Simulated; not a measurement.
# CaO (Lime, Fm-3m): energy less the reference against strain, fitted and tested on a withheld row

System: CaO (Lime, Fm-3m), 1 O and 1 Ca in the cell. From the study “CaO (Lime, Fm-3m): modes against biaxial strain in the (001) plane”.

Method: DFT LDA, scalar-relativistic, plane waves, PAW; PAW set soft_1. Settings shared by all rows: cutoff 420 eV, 8×8×8 k-mesh. The PAW files were made for PBE; the program adapts parts of them to the functional of the run, but their partial waves stay those of PBE, an approximation that was not tested in this session. Only the zone centre was solved, so an instability at another wavevector cannot show here.

Stress is positive in compression; energies are extrapolated to zero smearing, and E0 is that at rest; the axis is the normal of the plane; the edges not held and the atoms are relaxed in each cell.

Results; the value marked ? is withheld:

| strain (%) | energy less the reference (meV/atom) |
| --- | --- |
| -4 | 45.29 |
| -3 | 24.42 |
| -2 | 10.42 |
| -1 | 2.54 |
| 0 | 0.00 |
| 1 | 2.33 |
| 2 | 8.84 |
| 3 | 19.09 |
| 4 | ? |

Fit the rows given and predict the energy less the reference at strain = 4 %.

**Law.** Counted from rest, the energy starts with the square of the strain, and a cubic term holds the first anharmonic part. In symbols, E = c2 x² + c3 x³, x in %, with energy less the reference in meV/atom.

**Fit.** Least squares on 7 rows gives c2 = 2.4211 and c3 = -0.10135.

| strain (%) | computed | fit | computed − fit |
| --- | --- | --- | --- |
| -4 | 45.29 | 45.224 | 0.066 |
| -3 | 24.42 | 24.526 | -0.106 |
| -2 | 10.42 | 10.495 | -0.075 |
| -1 | 2.54 | 2.522 | 0.018 |
| 1 | 2.33 | 2.320 | 0.010 |
| 2 | 8.84 | 8.874 | -0.034 |
| 3 | 19.09 | 19.053 | 0.037 |

The cubic term is negative, so stretching costs less than compression of the same size.

**Prediction.** At strain = 4 % the law predicts 32.251 meV/atom. The computed value is 32.53 meV/atom, 0.279 above the prediction. The row lies beyond the fitted rows, so this is an extrapolation. The miss is 4.7 times the rms residual of the fit, 0.059.

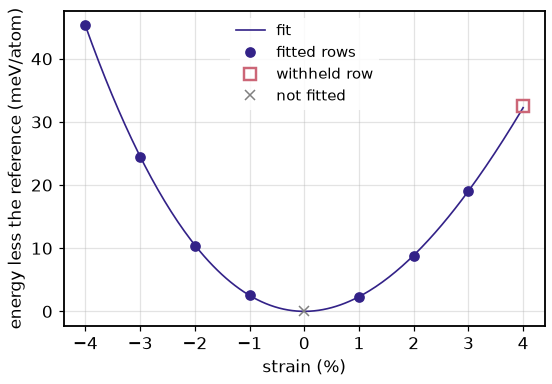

The rows, the fitted law and the withheld row.

Wall times in the study that this comes from, which may hold more runs than are used here (LDA, CaO, 2 atoms, k-mesh 8×8×8, cutoff 420 eV), all on 4 threads of Intel Xeon at 2.50GHz (Skylake/Cascade Lake), shared host:

| run | runs | wall time |
| --- | --- | --- |
| cell relaxation | 10 | 1.5 to 9.7 s each |
| DFPT phonons | 9 | 14 to 40 s each |

[Hosts, paths, dates, database ids (printed as entryN), source tags and the programs' standing remarks are cut or masked in the printed files.]
